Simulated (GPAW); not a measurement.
# XANES of Al₂Ru at the Al K edge

Al₂Ru (space group I4/mmm, No. 139), with a = 3.121 Å and c = 8.444 Å. The nearest neighbours of the Al atom in question are five Ru at 2.58 to 2.88 Å and nine Al at 2.69 to 3.12 Å. The Al K edge was computed with LDA in GPAW, from dipole transitions into the empty bands. One of the 27 atoms of the repeated cell carries a core hole, and the excited electron sits in the lowest empty state. Each line is drawn as a Gaussian of 0.9 eV full width that widens to 3.5 eV at 25 eV.

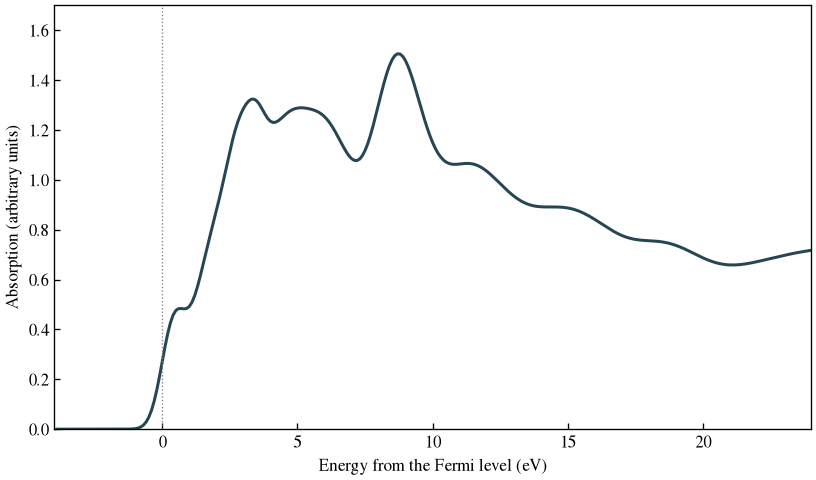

## Read from the plot

1. At what energy does the curve first reach half of its greatest height?
2. At what energy does the absorption peak in the range shown?

## Answers

1. At about 1.7 eV.
2. 8.7 eV above the Fermi level.

Only 7.9 Å part a hole from its images, so a larger cell could change the shape somewhat. Whether Al₂Ru takes this structure at room conditions isn't tested here.

Wall times of the underlying runs (GPAW, LDA, Al2Ru, cutoff 430 eV), all on 4 MPI ranks of Arm Neoverse V2, shared host:

| run | atoms | k-mesh | spectrum's k-mesh | empty bands | core hole | wall time |
| --- | --- | --- | --- | --- | --- | --- |
| SCF | 3 | 11×11×11 | – | – | – | 14 s |
| core-level spectrum | 27 | 4×4×4 | 5×5×5 | 267 | XCH | 12 min |
